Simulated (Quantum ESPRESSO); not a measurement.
**GaSb: band edges against volume**

How do the gap and the masses of GaSb follow its volume? The cell was relaxed beforehand at this level; its volume lies 1.1 % under that of the starting entry.

Calculated with Quantum ESPRESSO 7.5; DFT PBEsol, scalar-relativistic, plane waves, GBRV ultrasoft pseudopotentials.

The database entry behind the starting cell differs from later determinations by our own check (about 0.4 % long), so it need not match the best structure at ambient conditions.

### Step 1. The starting structure

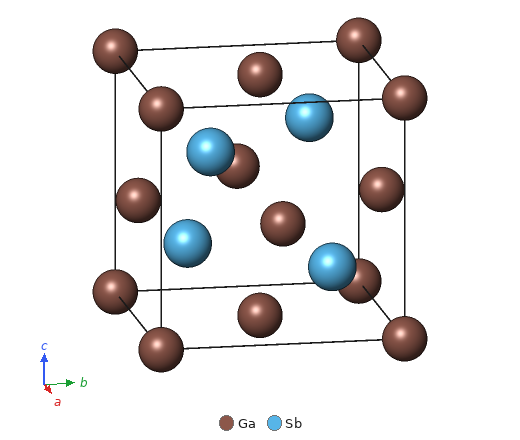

Start, viewed slightly off an axis; gallium brown, antimony blue. This picture shows the conventional cell, with its axes. Some periodic images of atoms are drawn too.

### Step 2. Ground state

The ground state of the cell from which the strained cells are made.

The input, scf.in:

```
&CONTROL
  calculation = 'scf'
  prefix      = 'x'
  outdir      = './tmp'
  pseudo_dir  = './pseudo'
  tprnfor     = .true.
  tstress     = .true.
/
&SYSTEM
  ibrav       = 0
  nat         = 2
  ntyp        = 2
  ecutwfc     = 45.0
  ecutrho     = 270.0
  occupations = 'smearing'
  smearing    = 'mv'
  degauss     = 0.02
/
&ELECTRONS
  conv_thr         = 1.0d-12
  mixing_beta      = 0.7
  electron_maxstep = 100
/
ATOMIC_SPECIES
 Ga     69.7230  Ga.upf
 Sb    121.7600  Sb.upf
CELL_PARAMETERS angstrom
     0.000000000    3.047343245    3.047343245
     3.047343245    0.000000000    3.047343245
     3.047343245    3.047343245    0.000000000
ATOMIC_POSITIONS crystal
 Ga     0.000000000   0.000000000   0.000000000
 Sb     0.750000000   0.750000000   0.750000000
K_POINTS automatic
 8 8 8 0 0 0
```

The run is started by

```console
OMP_NUM_THREADS=1 mpirun -n 4 pw.x -nk 4 -in scf.in > scf.out
```

The log of the run:

```text
Program PWSCF v.7.5

     This program is part of the open-source Quantum ESPRESSO suite
     for quantum simulation of materials; please cite
         "P. Giannozzi et al., J. Phys.:Condens. Matter 21 395502 (2009);
         "P. Giannozzi et al., J. Phys.:Condens. Matter 29 465901 (2017);
         "P. Giannozzi et al., J. Chem. Phys. 152 154105 (2020);
     in publications or presentations arising from this work. More details at

[...]
Computing stress (Cartesian axis) and pressure

          total   stress  (Ry/bohr**3)                   (kbar)     P=       -0.11
  -0.00000078  -0.00000000  -0.00000000           -0.11       -0.00       -0.00
  -0.00000000  -0.00000078  -0.00000000           -0.00       -0.11       -0.00
  -0.00000000  -0.00000000  -0.00000078           -0.00       -0.00       -0.11

     Writing all to output data dir ./tmp/x.save/ :
     XML data file, charge density, pseudopotentials, collected wavefunctions

   JOB DONE.
[key lines of the parts left out:]
!    total energy              =    -599.61140023 Ry
the Fermi energy is     8.2801 ev
convergence has been achieved in  16 iterations
```

Elapsed: 12 s, on 4 MPI ranks of Arm Neoverse V1, shared host; peak memory 0.08 GiB; 49 s of CPU time.

Numbers from this step:

- free energy: -8158.1287 eV
- energy per atom: -4079.0644 eV
- volume per atom: 28.30 Å³
- pressure: -0.01100 GPa
- gap on the ground-state mesh: 0.06290 eV

The run ends at a pressure of -0.01 GPa.

### Step 3. Cell, V/V0 = 1

The unstrained member of the series.

scf.in: that of step 2 with these lines changed.

```diff
@@ -15,7 +15,7 @@
   occupations = 'smearing'
-  smearing    = 'mv'
-  degauss     = 0.02
+  smearing    = 'gaussian'
+  degauss     = 0.001
 /
 &ELECTRONS
-  conv_thr         = 1.0d-12
+  conv_thr         = 1.0d-10
   mixing_beta      = 0.7
```

The log of the run:

```text
[banner, memory and clock lines left out]
Program PWSCF v.7.5

     Message from routine setup:
     using ibrav=0 with symmetry is DISCOURAGED, use correct ibrav instead

     G-vector sticks info

     bravais-lattice index     =            0
     lattice parameter (alat)  =       8.1440  a.u.
     unit-cell volume          =     381.9361 (a.u.)^3
     number of atoms/cell      =            2
     number of atomic types    =            2
[...]
Total force =     0.000000     Total SCF correction =     0.000000

     Computing stress (Cartesian axis) and pressure

          total   stress  (Ry/bohr**3)                   (kbar)     P=       -0.20
  -0.00000135  -0.00000000   0.00000000           -0.20       -0.00        0.00
  -0.00000000  -0.00000135  -0.00000000           -0.00       -0.20       -0.00
   0.00000000  -0.00000000  -0.00000135            0.00       -0.00       -0.20

     XML data file, charge density, pseudopotentials, collected wavefunctions
[key lines of the parts left out:]
!    total energy              =    -599.61153140 Ry
the Fermi energy is     8.3019 ev
convergence has been achieved in  15 iterations
```

Wall time 12 s (4 MPI ranks); peak memory 0.09 GiB; 47 s of CPU time.

The pressure is -0.02 GPa.

The run ends at a pressure of -0.02 GPa.

### Step 4. Band edges, V/V0 = 1

Central differences along 13 directions give the curvature at each extremum. Two step lengths are used, which the caption names.

The input, bands.in:

```
&CONTROL
  verbosity = 'high'
  calculation = 'bands'
  prefix      = 'x'
  outdir      = './tmp'
  pseudo_dir  = './pseudo'
/
&SYSTEM
  nbnd = 25
  ibrav       = 0
  nat         = 2
  ntyp        = 2
  ecutwfc     = 45.0
  ecutrho     = 270.0
  occupations = 'smearing'
  smearing    = 'gaussian'
  degauss     = 0.001
/
&ELECTRONS
  diago_full_acc = .true.
  diago_thr_init = 1.0d-9
  conv_thr         = 1.0d-10
  mixing_beta      = 0.7
  electron_maxstep = 100
/
ATOMIC_SPECIES
 Ga     69.7230  Ga.upf
 Sb    121.7600  Sb.upf
CELL_PARAMETERS angstrom
     0.000000000    3.047343245    3.047343245
     3.047343245    0.000000000    3.047343245
     3.047343245    3.047343245    0.000000000
ATOMIC_POSITIONS crystal
 Ga     0.000000000   0.000000000   0.000000000
 Sb     0.750000000   0.750000000   0.750000000
K_POINTS crystal
 212
   0.000000000  0.000000000  0.000000000 1
   0.000000000  0.003879998  0.003879998 1
   0.003879998  0.000000000  0.003879998 1
   0.003879998  0.003879998  0.000000000 1
   0.002743573  0.002743573  0.005487146 1
  -0.002743573  0.002743573  0.000000000 1
   0.002743573  0.005487146  0.002743573 1
  -0.002743573  0.000000000  0.002743573 1
      [... 204 more points cut here ...]
```

The run is started by

```console
OMP_NUM_THREADS=1 mpirun -n 4 pw.x -nk 4 -in bands.in > bands.out
```

The log of the run:

```text
[banner, memory and clock lines left out]
Program PWSCF v.7.5

     Atomic positions and unit cell read from directory:
     ./tmp/x.save/

     Message from routine setup:
     using ibrav=0 with symmetry is DISCOURAGED, use correct ibrav instead

     G-vector sticks info

     bravais-lattice index     =            0
     lattice parameter (alat)  =       8.1440  a.u.
     unit-cell volume          =     381.9361 (a.u.)^3
     number of atoms/cell      =            2
     number of atomic types    =            2
     number of electrons       =        34.00
[...]
17.7477

          k = 0.0055 0.0000-0.0000 (  1917 PWs)   bands (ev):

[...]
17.7482

          k = 0.0000 0.0055-0.0000 (  1917 PWs)   bands (ev):

[...]
17.7481

          k =-0.0000 0.0000 0.0055 (  1917 PWs)   bands (ev):

[...]
17.7481

     [... levels at further points cut ...]
          k = 0.0119-0.0119-0.0119 (  1917 PWs)   bands (ev):

[...]
-6.7062  -6.7061  -6.7061  -6.6537  -6.6537  -3.3145   8.0471   8.2636
     8.2636   8.5366  11.0536  11.0536  11.0539  13.9626  17.0016  17.0016
    17.7301

     XML data file, pseudopotentials, collected wavefunctions
```

The job ended after 27 s (4 MPI ranks; peak memory 0.08 GiB).

Principal masses from central differences at 0.008 and 0.03 1/Å; none where several bands meet, where no mass tensor could be fitted or where the gap at the point is too small for a parabola; 0.04 and 0.08 1/Å away from Γ, extrapolated to zero step, since the plane-wave count jumps with k. Band extrema:

| band | point | k1 | k2 | k3 | valleys in the zone | degeneracy | E - E_VBM (eV) | direct gap there (eV) | m1 (m_e) | m2 (m_e) | m3 (m_e) | DOS mass of one valley (m_e) | conductivity mass (m_e) | non-parabolicity (1/eV) |
| --- | --- | --- | --- | --- | --- | --- | --- | --- | --- | --- | --- | --- | --- | --- |
| conduction | Γ | 0 | 0 | 0 | 1 | 1 | 0.0625 | 0.0625 | - | - | - | - | - | - |
| conduction | L | 0 | 0 | -0.5 | 4 | 1 | 0.3762 | 1.547 | 0.0794 | 0.0794 | 1.57 | 0.215 | 0.116 | 0.45 |
| conduction | Γ-X 0.83 | 0 | 0.4152 | 0.4152 | 6 | 1 | 0.797 | 3.305 | 0.193 | 0.193 | 1.19 | 0.353 | 0.267 | - |
| valence | Γ | 0 | 0 | 0 | 1 | 3 | 0 | 0.0625 | - | - | - | - | - | - |

The gap is 0.062 eV. Spin–orbit coupling, left out, would remix the top valence bands.

### Step 5. Cell, V/V0 = 0.98

The volume is imposed; shape and ions relax where symmetry leaves them free.

The cell differs from the one that the last finished run ended in (a 4.310 → 4.281 Å, b 4.310 → 4.281 Å, c 4.310 → 4.281 Å).

scf.in: that of step 3 with these lines changed.

```diff
@@ -27,5 +27,5 @@
 CELL_PARAMETERS angstrom
-     0.000000000    3.047343245    3.047343245
-     3.047343245    0.000000000    3.047343245
-     3.047343245    3.047343245    0.000000000
+     0.000000000    3.026890661    3.026890661
+     3.026890661    0.000000000    3.026890661
+     3.026890661    3.026890661    0.000000000
 ATOMIC_POSITIONS crystal
```

The run is started by

```console
OMP_NUM_THREADS=1 mpirun -n 4 pw.x -nk 4 -in scf.in > scf.out
```

The log of the run:

```text
[banner, memory and clock lines left out]
Program PWSCF v.7.5

     Message from routine setup:
     using ibrav=0 with symmetry is DISCOURAGED, use correct ibrav instead

     G-vector sticks info

     bravais-lattice index     =            0
     lattice parameter (alat)  =       8.0893  a.u.
     unit-cell volume          =     374.2974 (a.u.)^3
     number of atoms/cell      =            2
     number of atomic types    =            2
[...]
Total force =     0.000000     Total SCF correction =     0.000000

     Computing stress (Cartesian axis) and pressure

          total   stress  (Ry/bohr**3)                   (kbar)     P=       11.00
   0.00007478  -0.00000000   0.00000000           11.00       -0.00        0.00
  -0.00000000   0.00007478   0.00000000           -0.00       11.00        0.00
   0.00000000   0.00000000   0.00007478            0.00        0.00       11.00

     XML data file, charge density, pseudopotentials, collected wavefunctions
[key lines of the parts left out:]
!    total energy              =    -599.61101027 Ry
the Fermi energy is     8.6088 ev
convergence has been achieved in  14 iterations
```

Run time: 12 s. Hardware: 4 MPI ranks; peak memory 0.16 GiB; 46 s of CPU time.

The pressure is 1.10 GPa.

The run ends at a pressure of 1.10 GPa.

### Step 6. Band edges, V/V0 = 0.98

The input, bands.in:

```
&CONTROL
  verbosity = 'high'
  calculation = 'bands'
  prefix      = 'x'
  outdir      = './tmp'
  pseudo_dir  = './pseudo'
/
&SYSTEM
  nbnd = 25
  ibrav       = 0
  nat         = 2
  ntyp        = 2
  ecutwfc     = 45.0
  ecutrho     = 270.0
  occupations = 'smearing'
  smearing    = 'gaussian'
  degauss     = 0.001
/
&ELECTRONS
  diago_full_acc = .true.
  diago_thr_init = 1.0d-9
  conv_thr         = 1.0d-10
  mixing_beta      = 0.7
  electron_maxstep = 100
/
ATOMIC_SPECIES
 Ga     69.7230  Ga.upf
 Sb    121.7600  Sb.upf
CELL_PARAMETERS angstrom
     0.000000000    3.026890661    3.026890661
     3.026890661    0.000000000    3.026890661
     3.026890661    3.026890661    0.000000000
ATOMIC_POSITIONS crystal
 Ga     0.000000000   0.000000000   0.000000000
 Sb     0.750000000   0.750000000   0.750000000
K_POINTS crystal
 159
   0.000000000  0.000000000  0.000000000 1
   0.000000000  0.003853957  0.003853957 1
   0.003853957  0.000000000  0.003853957 1
   0.003853957  0.003853957  0.000000000 1
   0.002725159  0.002725159  0.005450318 1
  -0.002725159  0.002725159  0.000000000 1
   0.002725159  0.005450318  0.002725159 1
  -0.002725159  0.000000000  0.002725159 1
      [... 151 more points cut here ...]
```

The run is started by

```console
OMP_NUM_THREADS=1 mpirun -n 4 pw.x -nk 4 -in bands.in > bands.out
```

The log of the run:

```text
[banner, memory and clock lines left out]
Program PWSCF v.7.5

     Atomic positions and unit cell read from directory:
     ./tmp/x.save/

     Message from routine setup:
     using ibrav=0 with symmetry is DISCOURAGED, use correct ibrav instead

     G-vector sticks info

     bravais-lattice index     =            0
     lattice parameter (alat)  =       8.0893  a.u.
     unit-cell volume          =     374.2974 (a.u.)^3
     number of atoms/cell      =            2
     number of atomic types    =            2
     number of electrons       =        34.00
[...]
18.0473

          k = 0.0055-0.0000 0.0000 (  1917 PWs)   bands (ev):

[...]
18.0477

          k =-0.0000 0.0055 0.0000 (  1917 PWs)   bands (ev):

[...]
18.0477

          k = 0.0000-0.0000 0.0055 (  1917 PWs)   bands (ev):

[...]
18.0477

     [... levels at further points cut ...]
          k = 0.0118-0.0118-0.0118 (  1917 PWs)   bands (ev):

[...]
-6.4663  -6.4662  -6.4662  -6.4104  -6.4104  -3.1792   8.3755   8.5433
     8.5433   8.9130  11.3283  11.3283  11.3289  14.2632  17.3248  17.3248
    18.0297

     XML data file, pseudopotentials, collected wavefunctions
```

The job ended after 19 s (4 MPI ranks; peak memory 0.16 GiB).

Principal masses from central differences at 0.008 and 0.03 1/Å; none where several bands meet, where no mass tensor could be fitted or where the gap at the point is too small for a parabola; 0.04 and 0.08 1/Å away from Γ, extrapolated to zero step, since the plane-wave count jumps with k. Band extrema:

| band | point | k1 | k2 | k3 | valleys in the zone | degeneracy | E - E_VBM (eV) | direct gap there (eV) | m1 (m_e) | m2 (m_e) | m3 (m_e) | DOS mass of one valley (m_e) | conductivity mass (m_e) | non-parabolicity (1/eV) |
| --- | --- | --- | --- | --- | --- | --- | --- | --- | --- | --- | --- | --- | --- | --- |
| conduction | Γ | 0 | 0 | 0 | 1 | 1 | 0.2082 | 0.2082 | 0.013 | 0.013 | 0.013 | 0.013 | 0.013 | 4.3 |
| conduction | L | 0 | 0.5 | 0 | 4 | 1 | 0.4194 | 1.623 | 0.0808 | 0.0808 | 1.59 | 0.218 | 0.118 | 0.43 |
| valence | Γ | 0 | 0 | 0 | 1 | 3 | 0 | 0.2082 | - | - | - | - | - | - |

The gap is 0.208 eV, +146 meV against the first member of the series.

### Step 7. Cell, V/V0 = 1.02

The cell differs from the one that the last finished run ended in (a 4.281 → 4.338 Å, b 4.281 → 4.338 Å, c 4.281 → 4.338 Å).

scf.in: that of step 5 with these lines changed.

```diff
@@ -27,5 +27,5 @@
 CELL_PARAMETERS angstrom
-     0.000000000    3.026890661    3.026890661
-     3.026890661    0.000000000    3.026890661
-     3.026890661    3.026890661    0.000000000
+     0.000000000    3.067524914    3.067524914
+     3.067524914    0.000000000    3.067524914
+     3.067524914    3.067524914    0.000000000
 ATOMIC_POSITIONS crystal
```

The run is started by

```console
OMP_NUM_THREADS=1 mpirun -n 4 pw.x -nk 4 -in scf.in > scf.out
```

The log of the run:

```text
[banner, memory and clock lines left out]
Program PWSCF v.7.5

     Message from routine setup:
     using ibrav=0 with symmetry is DISCOURAGED, use correct ibrav instead

     G-vector sticks info

     bravais-lattice index     =            0
     lattice parameter (alat)  =       8.1979  a.u.
     unit-cell volume          =     389.5748 (a.u.)^3
     number of atoms/cell      =            2
     number of atomic types    =            2
[...]
Total force =     0.000000     Total SCF correction =     0.000000

     Computing stress (Cartesian axis) and pressure

          total   stress  (Ry/bohr**3)                   (kbar)     P=       -9.67
  -0.00006571  -0.00000000   0.00000000           -9.67       -0.00        0.00
  -0.00000000  -0.00006571   0.00000000           -0.00       -9.67        0.00
   0.00000000   0.00000000  -0.00006571            0.00        0.00       -9.67

     XML data file, charge density, pseudopotentials, collected wavefunctions
[key lines of the parts left out:]
!    total energy              =    -599.61150681 Ry
the Fermi energy is     8.0048 ev
convergence has been achieved in  14 iterations
```

Run time: 12 s. Hardware: 4 MPI ranks; peak memory 0.17 GiB; 46 s of CPU time.

The pressure is -0.97 GPa.

The run ends at a pressure of -0.97 GPa.

### Step 8. Cell, V/V0 = 0.96

The cell differs from the one that the last finished run ended in (a 4.338 → 4.251 Å, b 4.338 → 4.251 Å, c 4.338 → 4.251 Å).

scf.in: that of step 7 with these lines changed.

```diff
@@ -27,5 +27,5 @@
 CELL_PARAMETERS angstrom
-     0.000000000    3.067524914    3.067524914
-     3.067524914    0.000000000    3.067524914
-     3.067524914    3.067524914    0.000000000
+     0.000000000    3.006157882    3.006157882
+     3.006157882    0.000000000    3.006157882
+     3.006157882    3.006157882    0.000000000
 ATOMIC_POSITIONS crystal
```

The log of the run:

```text
[banner, memory and clock lines left out]
Program PWSCF v.7.5

     Message from routine setup:
     using ibrav=0 with symmetry is DISCOURAGED, use correct ibrav instead

     G-vector sticks info

     bravais-lattice index     =            0
     lattice parameter (alat)  =       8.0339  a.u.
     unit-cell volume          =     366.6587 (a.u.)^3
     number of atoms/cell      =            2
     number of atomic types    =            2
[...]
Total force =     0.000000     Total SCF correction =     0.000000

     Computing stress (Cartesian axis) and pressure

          total   stress  (Ry/bohr**3)                   (kbar)     P=       23.89
   0.00016241  -0.00000000  -0.00000000           23.89       -0.00       -0.00
  -0.00000000   0.00016241  -0.00000000           -0.00       23.89       -0.00
  -0.00000000  -0.00000000   0.00016241           -0.00       -0.00       23.89

     XML data file, charge density, pseudopotentials, collected wavefunctions
[key lines of the parts left out:]
!    total energy              =    -599.60985878 Ry
the Fermi energy is     9.1288 ev
convergence has been achieved in  13 iterations
```

It took 11 s on 4 MPI ranks; peak memory 0.17 GiB; 42 s of CPU time.

The pressure is 2.39 GPa.

The run ends at a pressure of 2.39 GPa.

### Step 9. Band edges, V/V0 = 0.96

The input, bands.in:

```
&CONTROL
  verbosity = 'high'
  calculation = 'bands'
  prefix      = 'x'
  outdir      = './tmp'
  pseudo_dir  = './pseudo'
/
&SYSTEM
  nbnd = 25
  ibrav       = 0
  nat         = 2
  ntyp        = 2
  ecutwfc     = 45.0
  ecutrho     = 270.0
  occupations = 'smearing'
  smearing    = 'gaussian'
  degauss     = 0.001
/
&ELECTRONS
  diago_full_acc = .true.
  diago_thr_init = 1.0d-9
  conv_thr         = 1.0d-10
  mixing_beta      = 0.7
  electron_maxstep = 100
/
ATOMIC_SPECIES
 Ga     69.7230  Ga.upf
 Sb    121.7600  Sb.upf
CELL_PARAMETERS angstrom
     0.000000000    3.006157882    3.006157882
     3.006157882    0.000000000    3.006157882
     3.006157882    3.006157882    0.000000000
ATOMIC_POSITIONS crystal
 Ga     0.000000000   0.000000000   0.000000000
 Sb     0.750000000   0.750000000   0.750000000
K_POINTS crystal
 159
   0.000000000  0.000000000  0.000000000 1
   0.000000000  0.003827559  0.003827559 1
   0.003827559  0.000000000  0.003827559 1
   0.003827559  0.003827559  0.000000000 1
   0.002706493  0.002706493  0.005412986 1
  -0.002706493  0.002706493  0.000000000 1
   0.002706493  0.005412986  0.002706493 1
  -0.002706493  0.000000000  0.002706493 1
      [... 151 more points cut here ...]
```

The run is started by

```console
OMP_NUM_THREADS=1 mpirun -n 4 pw.x -nk 4 -in bands.in > bands.out
```

The log of the run:

```text
[banner, memory and clock lines left out]
Program PWSCF v.7.5

     Atomic positions and unit cell read from directory:
     ./tmp/x.save/

     Message from routine setup:
     using ibrav=0 with symmetry is DISCOURAGED, use correct ibrav instead

     G-vector sticks info

     bravais-lattice index     =            0
     lattice parameter (alat)  =       8.0339  a.u.
     unit-cell volume          =     366.6587 (a.u.)^3
     number of atoms/cell      =            2
     number of atomic types    =            2
     number of electrons       =        34.00
[...]
18.3582

          k = 0.0054 0.0000-0.0000 (  1885 PWs)   bands (ev):

[...]
18.3586

          k = 0.0000 0.0054-0.0000 (  1885 PWs)   bands (ev):

[...]
18.3586

          k =-0.0000 0.0000 0.0054 (  1885 PWs)   bands (ev):

[...]
18.3586

     [... levels at further points cut ...]
          k = 0.0117-0.0117-0.0117 (  1865 PWs)   bands (ev):

[...]
-6.2177  -6.2175  -6.2175  -6.1582  -6.1582  -3.0386   8.7014   8.8353
     8.8353   9.3219  11.6142  11.6142  11.6153  14.5756  17.6611  17.6611
    18.3407

     XML data file, pseudopotentials, collected wavefunctions
```

It took 19 s on 4 MPI ranks; peak memory 0.17 GiB.

Principal masses from central differences at 0.008 and 0.03 1/Å; none where several bands meet, where no mass tensor could be fitted or where the gap at the point is too small for a parabola; 0.04 and 0.08 1/Å away from Γ, extrapolated to zero step, since the plane-wave count jumps with k. Band extrema:

| band | point | k1 | k2 | k3 | valleys in the zone | degeneracy | E - E_VBM (eV) | direct gap there (eV) | m1 (m_e) | m2 (m_e) | m3 (m_e) | DOS mass of one valley (m_e) | conductivity mass (m_e) | non-parabolicity (1/eV) |
| --- | --- | --- | --- | --- | --- | --- | --- | --- | --- | --- | --- | --- | --- | --- |
| conduction | Γ | 0 | 0 | 0 | 1 | 1 | 0.3594 | 0.3594 | 0.0209 | 0.0209 | 0.0209 | 0.0209 | 0.0209 | 2.8 |
| conduction | L | 0 | 0.5 | 0 | 4 | 1 | 0.4647 | 1.703 | 0.0823 | 0.0823 | 1.61 | 0.222 | 0.12 | 0.42 |
| valence | Γ | 0 | 0 | 0 | 1 | 3 | 0 | 0.3594 | - | - | - | - | - | - |

The gap is 0.359 eV, +297 meV against the first member of the series.

[end of part 1 of 3]

[Launcher and loader lines and one remark on files are left out of these logs.]

[Logs are printed without paths, hosts, clocks, repeated set-up lines and the standing remarks that a program may print on its own settings, such as how far it seeks lower states.]

[Hosts, paths, dates, database ids (printed as entryN), source tags and the programs' standing remarks are cut or masked in the printed files.]
